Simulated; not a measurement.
# Be4AlCr: energies, forces and stress near the listed structure, part 2 of 2

Aim: see how energy, forces, stress and gap of Be4AlCr answer to further strains and shifts. Nothing is relaxed unless a step says so.

DFT PBEsol, scalar-relativistic, plane waves, PAW. The steps go on from the part before.

## Step 6: Relaxing from there

Input file input.yaml:

```yaml
crystal:
  lattice:
    - [0.0, 3.1337631692, 3.1337631692]
    - [3.1337631692, 0.0, 3.1337631692]
    - [3.1337631692, 3.1337631692, 0.0]
  atoms:
    - { symbol: Be, position: [0.3562093911, 0.3562093911, 0.3562093911] }
    - { symbol: Be, position: [0.9313718268, 0.3562093911, 0.3562093911] }
    - { symbol: Be, position: [0.3562093911, 0.3562093911, 0.9313718268] }
    - { symbol: Be, position: [0.3562093911, 0.9313718268, 0.3562093911] }
    - { symbol: Al, position: [0.75, 0.75, 0.75] }
    - { symbol: Cr, position: [0.0, 0.0, 0.0], spin: 2.7 }
basis:
  ecutwfc: 420
kpoints:
  mp_grid: { grid: [10, 10, 10] }
hamiltonian:
  xc: pbesol
scf:
  occupations: { method: gaussian, width: 0.1 }
output:
  forces: true
  stress: true
  eigenvalues: true
  populations: true
magnetization:
  spin_polarized: true
relax:
  adjacent_minimum: "off"
  f_tol: 0.02
  max_steps: 40
```

Run with:

```bash
> dft run input.yaml --threads 1 --pin off --max-ram 2560MiB --backend cpu --events-out ev --progress --plain --runs-dir out
```

Standard output:

```text
Warning: output.stress: scf.convergence.dr2_threshold = 1e-7 eV (the SCF's general default) is looser than the 6e-10 eV advised for a printed stress (1e-10 eV for each atom of the cell: 6). What an SCF threshold leaves in a stress goes as its square root, and in the free energy as the threshold itself, and one threshold admits the most on a small cell: of the crystals measured, under no hybrid functional and no lock of the moments, on runs that ended without the residual-converged pass, on stresses that held no estimate of that error, the worst erred by over 100 MPa in a component at 1e-7 eV an atom and by under 5 at 1e-10. Every solve of this run answers to scf.convergence.dr2_threshold, and the tensor of one is reported: a single SCF on the reported geometry and on this run's grids (its basis.xc_grid and basis.ecutrho_ratio typed), with scf.convergence.dr2_threshold at 6e-10 eV or tighter, prints it and tightens no other solve. Else set scf.convergence.dr2_threshold to 6e-10 eV or tighter. The threshold is an SCF's pass mark: one that does not reach it within its budget of iterations ends unconverged, or closes short of it on a stop that the run arms, and scf.convergence.dr2_threshold's page says what that costs each kind of run
Warning: RAYON_NUM_THREADS=1 ignored (pool sized by the plan → 1); use --threads N
Engine: dft, x86_64-unknown-linux-gnu
Pseudopotentials: kind: paw
Pseudopotential: Be, paw, valence charge 2, recommended cutoff 420 eV (normal), Be.paw
Pseudopotential: Al, paw, valence charge 3, recommended cutoff 420 eV (normal), Al.paw
Pseudopotential: Cr, paw, valence charge 14, recommended cutoff 420 eV (normal), Cr.paw
Functional definition: PBEsol
  exchange = pbesol_x
  correlation = pbesol_c
Crystal: 6 atoms, lattice volume = 61.550 Å³
Basis set: ecut = 420 eV, 1243 PW (Γ), exchange–correlation on 60×60×60 points (8 copies of the dense FFT grid, shifted against one another)
Bands: 20, of which v1, the nominal top of the filled ones, is band 13 counted from 1 (12 counted from 0)
Symmetry: 24 space group operations
Space group: F-43m (ITA 216), of the structure as read, at distance tolerance 3.9e-5 Å
Magnetic group: BNS 216.74 (UNI 1576), of the structure as read, at distance tolerance 3.9e-5 Å
k-points: 47 of 1000 (time reversal used)
Non-local potential: Be, projectors of the file, l = 0: 2, l = 1: 2, l = 2: 1
Non-local potential: Al, projectors of the file, l = 0: 2, l = 1: 2, l = 2: 1
Non-local potential: Cr, projectors of the file, l = 0: 3, l = 1: 2, l = 2: 3, l = 3: 1
PAW form: soft (Blöchl's): semilocal exchange-correlation on the pseudo side does not see the compensation charge
PAW frozen core: Be, regenerated for the run's functional, and the local potential with it (the file was generated under x = pbe(κ = 0.804, μ = 0.2195149727645171), c = pbe(β = 0.06672455060314922))
PAW frozen core: Al, regenerated for the run's functional, and the local potential with it (the file was generated under x = pbe(κ = 0.804, μ = 0.2195149727645171), c = pbe(β = 0.06672455060314922))
PAW frozen core: Cr, regenerated for the run's functional, and the local potential with it (the file was generated under x = pbe(κ = 0.804, μ = 0.2195149727645171), c = pbe(β = 0.06672455060314922))
PAW one-centre angular grid: Be, 110 points (default); XC on 64 Gauss nodes
PAW one-centre angular grid: Al, 110 points (default); XC on 64 Gauss nodes
PAW one-centre angular grid: Cr, 590 points (default); XC on 64 Gauss nodes
Initial density: superposition of atomic densities (chi_scale 0.1, normalization cell)
Starting moments: Σ|m| = 2.7 μB on 1 of 6 sites
Initial wavefunctions: pseudopotential atomic-orbital guess
Functional: x = pbesol(κ = 0.804, μ = 0.12345679012345678), c = pbesol(β = 0.046)
SCF iter   1: F=—  HF=-4238.078870 eV  |F-HF|=—  |Δ(HF+E_count)|=         —  Δρ=9.20e-2 (↑9.20e-2 ↓6.09e-2)  dr2=2.14e1  dr2_m=1.95e-1  M=2.802 μB ∫|m|=2.878 μB  β_m=0.30  ethr=3.10e-3  ⟨swp⟩=5.7  Hψ=10232  notcnv=0
Mixer restart at iter 1: flushing history
preconditioner: auto → Kerker (q_TF=auto, 2.348 Å⁻¹)  [metal: Δε(μ)=0.029 eV  Ē_g=7.644 eV  σ=0.100 eV  W_gap=0.16  n_scr=14 (ndim 8)  ℏωp=19.5 eV  f_vac=0.000  D(μ)=2.47/eV (n_scr^D=14)]
spin=Collinear: Kerker preconditioning applied to the charge; magnetization (m = ρ↑ − ρ↓) channel mixes plain (no charge-response kernel on spin).
SCF iter   2: F=—  HF=-4235.807277 eV  |F-HF|=—  |Δ(HF+E_count)|=    2.27e0  Δρ=3.49e-2 (↑3.02e-2 ↓3.49e-2)  dr2=5.57e0  dr2_m=1.37e-2  M=2.867 μB ∫|m|=2.968 μB  β_m=0.40  ethr=3.10e-3  ⟨swp⟩=3.0  Hψ=4723  notcnv=0  defer=195
SCF iter   3: F=—  HF=-4234.473696 eV  |F-HF|=—  |Δ(HF+E_count)|=    1.33e0  Δρ=1.80e-2 (↑1.80e-2 ↓1.49e-2)  dr2=9.49e-1  dr2_m=4.15e-2  M=2.893 μB ∫|m|=3.046 μB  β_m=0.66  ethr=3.10e-3  ⟨swp⟩=2.6  Hψ=3597  notcnv=0  defer=198
SCF iter   4: F=—  HF=-4234.242112 eV  |F-HF|=—  |Δ(HF+E_count)|=   2.32e-1  Δρ=5.63e-3 (↑5.63e-3 ↓2.01e-3)  dr2=5.65e-2  dr2_m=3.13e-3  M=2.911 μB ∫|m|=3.126 μB  β_m=0.83  ethr=3.10e-3  ⟨swp⟩=2.8  Hψ=4070  notcnv=0  defer=183
SCF iter   5: F=—  HF=-4234.257631 eV  |F-HF|=—  |Δ(HF+E_count)|=         —  Δρ=5.25e-3 (↑5.25e-3 ↓5.73e-4)  dr2=1.90e-2  dr2_m=4.33e-3  M=2.945 μB ∫|m|=3.202 μB  β_m=0.83  ethr=2.26e-4  ⟨swp⟩=2.5  Hψ=2962  notcnv=0  defer=183
Mixer restart at iter 5: flushing history
SCF iter   6: F=—  HF=-4234.253743 eV  |F-HF|=—  |Δ(HF+E_count)|=   3.89e-3  Δρ=6.48e-3 (↑6.48e-3 ↓2.25e-3)  dr2=4.08e-2  dr2_m=2.64e-3  M=2.934 μB ∫|m|=3.178 μB  β_m=0.50  ethr=7.60e-5  ⟨swp⟩=2.0  Hψ=3605  notcnv=0  defer=186
SCF iter   7: F=—  HF=-4234.251501 eV  |F-HF|=—  |Δ(HF+E_count)|=   2.24e-3  Δρ=1.34e-3 (↑1.34e-3 ↓1.09e-3)  dr2=3.24e-3  dr2_m=1.95e-5  M=2.940 μB ∫|m|=3.192 μB  β_m=0.80  ethr=7.60e-5  ⟨swp⟩=2.5  Hψ=3916  notcnv=0  defer=181
SCF iter   8: F=—  HF=-4234.252543 eV  |F-HF|=—  |Δ(HF+E_count)|=   1.04e-3  Δρ=3.09e-4 (↑3.09e-4 ↓1.19e-4)  dr2=4.10e-5  dr2_m=1.14e-5  M=2.943 μB ∫|m|=3.202 μB  β_m=0.90  ethr=1.30e-5  ⟨swp⟩=2.1  Hψ=3335  notcnv=0  defer=181
SCF iter   9: F=—  HF=-4234.252611 eV  |F-HF|=—  |Δ(HF+E_count)|=   6.77e-5  Δρ=1.76e-4 (↑1.76e-4 ↓3.53e-5)  dr2=2.26e-5  dr2_m=3.17e-6  M=2.943 μB ∫|m|=3.202 μB  β_m=0.95  ethr=1.64e-7  ⟨swp⟩=2.0  Hψ=2983  notcnv=0  defer=181
SCF iter  10: F=—  HF=-4234.252611 eV  |F-HF|=—  |Δ(HF+E_count)|=   3.32e-7  Δρ=1.28e-5 (↑1.28e-5 ↓4.53e-6)  dr2=1.78e-7  dr2_m=1.20e-8  M=2.943 μB ∫|m|=3.201 μB  β_m=0.98  ethr=9.05e-8  ⟨swp⟩=2.6  Hψ=2758  notcnv=0  defer=181
SCF iter  11: F=-4234.252611 eV  HF=-4234.252611 eV  |F-HF|=2.93e-9  |Δ(HF+E_count)|=   2.85e-9  Δρ=1.76e-6 (↑1.76e-6 ↓8.11e-7)  dr2=3.17e-9  dr2_m=2.42e-10  M=2.943 μB ∫|m|=3.201 μB  ethr=7.12e-10  ⟨swp⟩=6.6  Hψ=8230  notcnv=0
SCF 1 converged in 11 iterations: F = -4234.252611 eV  dr2 = 3.17e-9
relax step   1: F+E_penalty+E_count = -4234.25261092 eV  Δ(F+E_penalty+E_count) = +0.000e0 eV  max|allowed force component| = 2.169e0 eV/Å  Δτ_max = 0.0000 Å  (11 SCF iters, dr2 threshold 1.00e-5 eV, accepted)
Initial density: handed on by an earlier stage of this run
Starting moments: Σ|m| = 2.7 μB on 1 of 6 sites; this step starts from the density that it was given
Initial wavefunctions: those handed on with the density
iter 1 solved again at ethr=1.42e-3 eV; its pass at ethr=3.10e-3 eV (dr2=3.55e-1 eV) is discarded
SCF iter   1: F=—  HF=-4235.170464 eV  |F-HF|=—  |Δ(HF+E_count)|=         —  Δρ=8.69e-3 (↑8.69e-3 ↓7.32e-3)  dr2=3.53e-1  dr2_m=1.08e-3  M=2.987 μB ∫|m|=3.235 μB  β_m=0.30  ethr=1.42e-3  ⟨swp⟩=1.0  Hψ=9534  notcnv=0  defer=65
preconditioner: auto → Kerker (q_TF=auto, 2.348 Å⁻¹)  [metal: Δε(μ)=0.010 eV  Ē_g=7.081 eV  σ=0.100 eV  W_gap=0.05  n_scr=14 (ndim 8)  ℏωp=19.5 eV  f_vac=0.000  D(μ)=1.21/eV (n_scr^D=8)]
spin=Collinear: Kerker preconditioning applied to the charge; magnetization (m = ρ↑ − ρ↓) channel mixes plain (no charge-response kernel on spin).
SCF iter   2: F=—  HF=-4235.116877 eV  |F-HF|=—  |Δ(HF+E_count)|=   5.36e-2  Δρ=6.43e-3 (↑6.43e-3 ↓5.51e-3)  dr2=2.00e-1  dr2_m=4.30e-4  M=2.985 μB ∫|m|=3.233 μB  β_m=0.65  ethr=1.41e-3  ⟨swp⟩=1.0  Hψ=1880  notcnv=0  defer=65
SCF iter   3: F=—  HF=-4235.045079 eV  |F-HF|=—  |Δ(HF+E_count)|=   7.18e-2  Δρ=4.56e-4 (↑4.56e-4 ↓3.68e-4)  dr2=5.38e-4  dr2_m=2.20e-5  M=2.978 μB ∫|m|=3.232 μB  β_m=0.66  ethr=7.99e-4  ⟨swp⟩=2.0  Hψ=3061  notcnv=0  defer=170
SCF iter   4: F=—  HF=-4235.044945 eV  |F-HF|=—  |Δ(HF+E_count)|=   1.34e-4  Δρ=3.01e-4 (↑3.01e-4 ↓2.06e-4)  dr2=2.67e-4  dr2_m=4.66e-6  M=2.977 μB ∫|m|=3.230 μB  β_m=0.77  ethr=2.15e-6  ⟨swp⟩=2.4  Hψ=3304  notcnv=0  defer=170
SCF iter   5: F=—  HF=-4235.044946 eV  |F-HF|=—  |Δ(HF+E_count)|=   7.96e-7  Δρ=1.36e-4 (↑1.36e-4 ↓8.97e-5)  dr2=2.64e-5  dr2_m=3.03e-6  M=2.977 μB ∫|m|=3.231 μB  β_m=0.87  ethr=1.07e-6  ⟨swp⟩=2.6  Hψ=2831  notcnv=0  defer=170
SCF iter   6: F=—  HF=-4235.044943 eV  |F-HF|=—  |Δ(HF+E_count)|=   2.67e-6  Δρ=2.19e-4 (↑2.19e-4 ↓1.16e-4)  dr2=8.12e-5  dr2_m=1.55e-6  M=2.977 μB ∫|m|=3.231 μB  β_m=0.94  ethr=1.06e-7  ⟨swp⟩=6.0  Hψ=7343  notcnv=0
SCF iter   7: F=—  HF=-4235.044941 eV  |F-HF|=—  |Δ(HF+E_count)|=   2.44e-6  Δρ=1.56e-4 (↑1.56e-4 ↓9.63e-5)  dr2=5.33e-5  dr2_m=5.22e-7  M=2.977 μB ∫|m|=3.231 μB  β_m=0.97  ethr=1.06e-7  ⟨swp⟩=3.0  Hψ=5588  notcnv=0
SCF iter   8: F=-4235.044932 eV  HF=-4235.044935 eV  |F-HF|=3.71e-6  |Δ(HF+E_count)|=   5.42e-6  Δρ=3.85e-5 (↑3.85e-5 ↓2.78e-5)  dr2=3.95e-6  dr2_m=1.81e-8  M=2.977 μB ∫|m|=3.231 μB  ethr=1.06e-7  ⟨swp⟩=3.4  Hψ=5687  notcnv=0
SCF 2 converged in 8 iterations: F = -4235.044932 eV  dr2 = 3.95e-6
relax step   2: F+E_penalty+E_count = -4235.04493179 eV  Δ(F+E_penalty+E_count) = -7.923e-1 eV  max|allowed force component| = 1.193e0 eV/Å  Δτ_max = 0.0691 Å  (8 SCF iters, dr2 threshold 1.00e-4 eV, accepted)
iter 1 solved again at ethr=2.40e-3 eV; its pass at ethr=3.10e-3 eV (dr2=5.99e-1 eV) is discarded
SCF iter   1: F=—  HF=-4235.717248 eV  |F-HF|=—  |Δ(HF+E_count)|=         —  Δρ=1.04e-2 (↑1.04e-2 ↓9.69e-3)  dr2=6.02e-1  dr2_m=1.38e-3  M=3.000 μB ∫|m|=3.251 μB  β_m=0.30  ethr=2.40e-3  ⟨swp⟩=1.0  Hψ=9325  notcnv=0  defer=28
preconditioner: auto → Kerker (q_TF=auto, 2.348 Å⁻¹)  [metal: Δε(μ)=0.005 eV  Ē_g=7.094 eV  σ=0.100 eV  W_gap=0.03  n_scr=14 (ndim 8)  ℏωp=19.5 eV  f_vac=0.000  D(μ)=1.18/eV (n_scr^D=8)]
spin=Collinear: Kerker preconditioning applied to the charge; magnetization (m = ρ↑ − ρ↓) channel mixes plain (no charge-response kernel on spin).
SCF iter   2: F=—  HF=-4235.626890 eV  |F-HF|=—  |Δ(HF+E_count)|=   9.04e-2  Δρ=7.93e-3 (↑7.93e-3 ↓7.43e-3)  dr2=3.56e-1  dr2_m=6.34e-4  M=3.000 μB ∫|m|=3.251 μB  β_m=0.65  ethr=2.40e-3  ⟨swp⟩=1.0  Hψ=1880  notcnv=0  defer=28
SCF iter   3: F=—  HF=-4235.495496 eV  |F-HF|=—  |Δ(HF+E_count)|=   1.31e-1  Δρ=5.96e-4 (↑5.96e-4 ↓4.31e-4)  dr2=4.39e-4  dr2_m=6.65e-5  M=3.000 μB ∫|m|=3.255 μB  β_m=0.66  ethr=1.42e-3  ⟨swp⟩=2.0  Hψ=3064  notcnv=0  defer=165
SCF iter   4: F=—  HF=-4235.495457 eV  |F-HF|=—  |Δ(HF+E_count)|=   3.88e-5  Δρ=2.71e-4 (↑2.34e-4 ↓2.71e-4)  dr2=2.66e-4  dr2_m=5.10e-6  M=3.000 μB ∫|m|=3.255 μB  β_m=0.78  ethr=1.76e-6  ⟨swp⟩=2.1  Hψ=3261  notcnv=0  defer=160
SCF iter   5: F=—  HF=-4235.495422 eV  |F-HF|=—  |Δ(HF+E_count)|=   3.55e-5  Δρ=2.34e-4 (↑2.34e-4 ↓1.12e-4)  dr2=3.46e-5  dr2_m=8.93e-6  M=3.000 μB ∫|m|=3.256 μB  β_m=0.79  ethr=1.07e-6  ⟨swp⟩=2.6  Hψ=2851  notcnv=0  defer=160
SCF iter   6: F=—  HF=-4235.495407 eV  |F-HF|=—  |Δ(HF+E_count)|=   1.52e-5  Δρ=9.71e-5 (↑9.71e-5 ↓3.23e-5)  dr2=7.05e-6  dr2_m=7.06e-7  M=3.000 μB ∫|m|=3.256 μB  β_m=0.90  ethr=1.38e-7  ⟨swp⟩=2.1  Hψ=2819  notcnv=0  defer=160
SCF iter   7: F=—  HF=-4235.495433 eV  |F-HF|=—  |Δ(HF+E_count)|=   2.69e-5  Δρ=2.15e-4 (↑2.15e-4 ↓1.34e-4)  dr2=1.04e-4  dr2_m=9.73e-7  M=3.000 μB ∫|m|=3.256 μB  β_m=0.95  ethr=2.82e-8  ⟨swp⟩=2.0  Hψ=2953  notcnv=0  defer=160
SCF iter   8: F=-4235.495420 eV  HF=-4235.495422 eV  |F-HF|=2.41e-6  |Δ(HF+E_count)|=   1.12e-5  Δρ=3.13e-5 (↑3.13e-5 ↓2.20e-5)  dr2=2.56e-6  dr2_m=1.43e-8  M=3.000 μB ∫|m|=3.256 μB  ethr=2.82e-8  ⟨swp⟩=5.9  Hψ=7090  notcnv=0
SCF 3 converged in 8 iterations: F = -4235.495420 eV  dr2 = 2.56e-6
relax step   3: F+E_penalty+E_count = -4235.49541990 eV  Δ(F+E_penalty+E_count) = -4.505e-1 eV  max|allowed force component| = 1.250e-1 eV/Å  Δτ_max = 0.1023 Å  (8 SCF iters, dr2 threshold 8.90e-5 eV, accepted)
[... 10 lines left out ...]
relax step   4: F+E_penalty+E_count = -4235.50120709 eV  Δ(F+E_penalty+E_count) = -5.787e-3 eV  max|allowed force component| = 7.385e-3 eV/Å  Δτ_max = 0.0142 Å  (7 SCF iters, dr2 threshold 9.76e-7 eV, accepted)
iter 1 solved again at ethr=7.71e-11 eV; its pass at ethr=3.10e-3 eV (dr2=1.93e-8 eV) is discarded
SCF iter   1: F=—  HF=-4235.501208 eV  |F-HF|=—  |Δ(HF+E_count)|=         —  Δρ=2.82e-6 (↑2.82e-6 ↓1.78e-6)  dr2=1.93e-8  dr2_m=1.96e-10  M=3.000 μB ∫|m|=3.257 μB  β_m=0.65  ethr=7.71e-11  ⟨swp⟩=1.0  Hψ=6016  notcnv=0
preconditioner: auto → Kerker (q_TF=auto, 2.097 Å⁻¹)  [metal: Δε(μ)=0.022 eV  Ē_g=7.111 eV  σ=0.100 eV  W_gap=0.12  n_scr=14 (ndim 8)  ℏωp=19.5 eV  f_vac=0.000  D(μ)=1.02/eV (n_scr^D=0)]
spin=Collinear: Kerker preconditioning applied to the charge; magnetization (m = ρ↑ − ρ↓) channel mixes plain (no charge-response kernel on spin).
SCF iter   2: F=—  HF=-4235.501208 eV  |F-HF|=—  |Δ(HF+E_count)|=   1.67e-8  Δρ=1.38e-6 (↑1.16e-6 ↓1.38e-6)  dr2=4.39e-9  dr2_m=3.99e-10  M=3.000 μB ∫|m|=3.257 μB  β_m=0.57  ethr=7.71e-11  ⟨swp⟩=2.0  Hψ=2968  notcnv=0
SCF iter   3: F=-4235.501208 eV  HF=-4235.501208 eV  |F-HF|=5.67e-8  |Δ(HF+E_count)|=   1.13e-8  Δρ=4.34e-6 (↑4.34e-6 ↓3.43e-6)  dr2=6.08e-8  dr2_m=1.35e-10  M=3.000 μB ∫|m|=3.257 μB  ethr=1.76e-11  ⟨swp⟩=1.0  Hψ=4458  notcnv=0
SCF 5 converged in 3 iterations: F = -4235.501208 eV  dr2 = 6.08e-8
relax step   5: F+E_penalty+E_count = -4235.50120751 eV  Δ(F+E_penalty+E_count) = -4.218e-7 eV  max|allowed force component| = 7.363e-3 eV/Å  Δτ_max = 0.0000 Å  (3 SCF iters, accepted)
SCF converged after 3 iterations
Magnetization: 3.0000 μB (14.0000 up, 11.0000 down)
Absolute magnetization: 3.2599 μB (∫|ρ↑−ρ↓|, with the PAW one-centre terms)
Spin contamination: 0.1114 ħ² per cell (⟨S²⟩ above its minimum at these occupations)
Per-site moments (μB) at R_I (Å): [(0.0024845836771824024, 0.9016658300573609), (0.0024845836771825265, 0.9016658300573609), (0.0024845836771824, 0.9016658300573609), (0.002484583677182412, 0.9016658300573609), (0.026274153755105494, 1.0731787482585984), (2.5052858025842815, 1.0705361768808896)]
Free energy (F): -4235.501208 eV
Harris-Foulkes:  -4235.501208 eV  (|F-HF|=5.67e-8)
Internal energy: -4235.496109 eV  (E = F + TS)
E sigma→0 (E₀):  -4235.498658 eV
Entropy (-TS):   -0.005098 eV (-0.850 meV/atom)
Fermi energy:    9.515111 eV
--- Per-component energies (eV) ---
  E_band       = -220.419822
  E_kinetic    = 447.386177
  E_local      = -2063.990865  (includes V_loc(G=0)·N_el)
  E_nonlocal   = 109.418112
  E_hartree    = 912.832391
  E_xc         = -255.747834
  E_vxc        = -288.942845  (∫ρ·V_xc dr)
  E_paw        = -1852.391114  (= ΣΔE_a)
  E_vpaw       = -249.941042  (= ΣTr[D̂ρ^β])
  E_aug_tail   = 0.000349  (compensation charges beyond the density's cutoff)
  E_ewald      = -1533.220589
  E_core_change = 0.217264  (= ΣΔE_core)
  E_smearing   = -0.005098  (= −TS)
  E_closure    = 0.000000  (closes the sum)
  Σ components = -4235.501208   (vs F -4235.501208, Δ=0.00e0)
--- Forces (eV/Å), atoms counted from 1 ---
  atom   1  Be    -0.00736256    -0.00736256    -0.00736256
  atom   2  Be    -0.00736256     0.00736256     0.00736256
  atom   3  Be     0.00736256     0.00736256    -0.00736256
  atom   4  Be     0.00736256    -0.00736256     0.00736256
  atom   5  Al     0.00000000     0.00000000    -0.00000000
  atom   6  Cr    -0.00000000    -0.00000000    -0.00000000
  max |Σ_I F_I| component: 6.25e-17 eV/Å
--- Stress (GPa, compression-positive) ---
       -8.006015      -0.000000      -0.000000
       -0.000000      -8.006015       0.000000
       -0.000000       0.000000      -8.006015
  P = ⅓ Tr σ = -8.0060 GPa (-80.060 kbar)
--- Band table (eV; the first three rows and the last of 94) ---
  k-point 0 ↑: bands = ["-62.6984", "-34.1749", "-34.1749", "-34.1749", "-0.8944", "5.9642", "5.9642", "5.9642", "6.2413", "7.1340", "7.1340", "9.1345", "9.1345", "9.1345", "11.1805", "12.2986", "12.2986", "12.2986", "13.2074", "13.2074"]
  k-point 1 ↑: bands = ["-62.6984", "-34.1751", "-34.1750", "-34.1750", "-0.7951", "5.5117", "5.9806", "5.9806", "6.3429", "7.1215", "7.1215", "8.9141", "9.1329", "9.1329", "11.3419", "12.0574", "12.0574", "12.6835", "13.1914", "13.1914"]
  k-point 2 ↑: bands = ["-62.6984", "-34.1755", "-34.1751", "-34.1751", "-0.4992", "4.6311", "6.0154", "6.0154", "6.3144", "7.1255", "7.1255", "8.5997", "9.0503", "9.0503", "11.4355", "11.6507", "11.6507", "13.3790", "13.3790", "13.7105"]
  k-point 46 ↓: bands = ["-60.1463", "-31.6554", "-31.6550", "-31.6546", "2.6848", "2.9594", "3.4182", "4.2341", "7.4490", "8.5476", "9.1441", "9.4475", "10.2234", "10.8022", "11.6353", "13.3902", "13.5284", "14.9548", "16.2143", "17.1290"]
--- Relaxed structure (5 steps of the walk, 5 accepted, 0 SCFs on fresh bases) ---
  F+E_penalty+E_count = -4235.50120751 eV   max|allowed force component| = 7.363e-3 eV/Å
  atoms:
    - { symbol: Be, position: [0.3733049460990222, 0.3733049460990222, 0.3733049460990222] }
    - { symbol: Be, position: [0.8800851617029332, 0.3733049460990222, 0.3733049460990222] }
    - { symbol: Be, position: [0.3733049460990222, 0.3733049460990222, 0.8800851617029332] }
    - { symbol: Be, position: [0.3733049460990222, 0.8800851617029332, 0.3733049460990222] }
    - { symbol: Al, position: [0.7499999999999999, 0.7499999999999999, 0.7499999999999999] }
    - { symbol: Cr, position: [-2.1231851122023596e-17, -2.123185112202359e-17, -2.150863072889154e-17] }
--- Löwdin populations: 6 sites ---
  site symbol       q [e]    m [muB]
     0     Be      0.9441     0.0009
     1     Be      0.9441     0.0009
     2     Be      0.9441     0.0009
     3     Be      0.9441     0.0009
     4     Al      4.4555    -0.0016
     5     Cr     14.3901     2.8767
  spilling = 0.095115 (of n_electrons = 25.000000)
```

Wall time 1.7 min (1 thread of Intel Xeon at 2.70GHz, shared host); peak memory 0.48 GiB.

The steps of the relaxation:

| step | energy from step 1 (eV/cell) | largest force component (eV/Å) |
| --- | --- | --- |
| 1 | 0.0000 | 2.1694 |
| 2 | -0.7923 | 1.1930 |
| 3 | -1.2428 | 0.1250 |
| 4 | -1.2486 | 0.0074 |
| 5 | -1.2486 | 0.0074 |

Step 1 is the start.

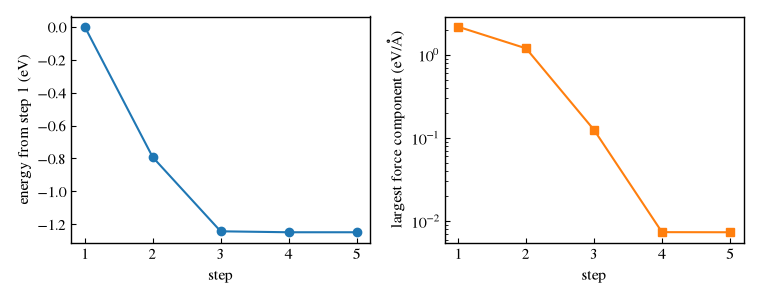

Energy and largest force along the relaxation.

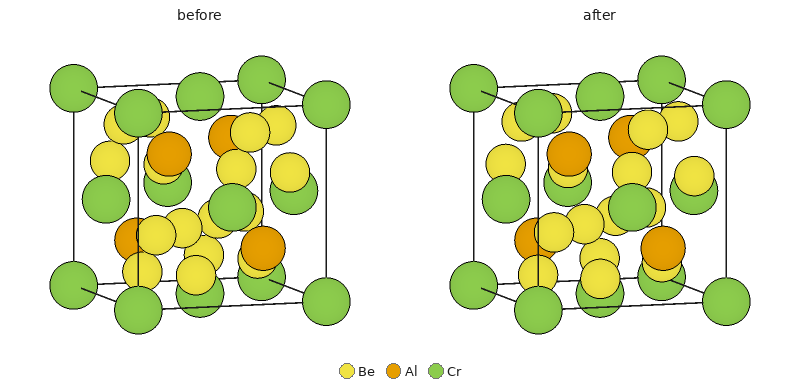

The structure before (left) and after (right) the relaxation, drawn at the same scale.

By site:

```tsv
atom	moment in the atom's sphere (μB)	Löwdin electrons
Be1	0.00	0.94
Be2	0.00	0.94
Be3	0.00	0.94
Be4	0.00	0.94
Al5	0.03	4.46
Cr6	2.51	14.39
```

The Löwdin counts miss 2.38 of the 25 electrons, which the atomic orbitals do not span, so they are no charges.

## Step 7: Results

This closing draws on all 2 parts.

| step | case | energy (meV/atom) | pressure (GPa) | largest force (eV/Å) | gap on the mesh (eV) |
| --- | --- | --- | --- | --- | --- |
|  | listed cell | 0 | -2.6 | 0.01 | 0.00 |
| 5 | a change within the space group | +224.0 | -0.4 | 3.76 | 0.00 |
| 6 | relaxed from the step before | +15.7 | -8.0 | 0.01 | 0.00 |

Energies are counted from the listed cell, with the smearing taken to zero. A gap of 0.00 means none on the mesh at this level.

**Reading.** The listed cell carries -2.6 GPa and forces up to 0.01 eV/Å at this level, so it is not this functional's equilibrium. No comparable point lies below the listed cell. The costliest is step 5, at 224 meV/atom. Relaxing from the distorted cell (step 6) gains 208 meV/atom and ends in space group F-43m.
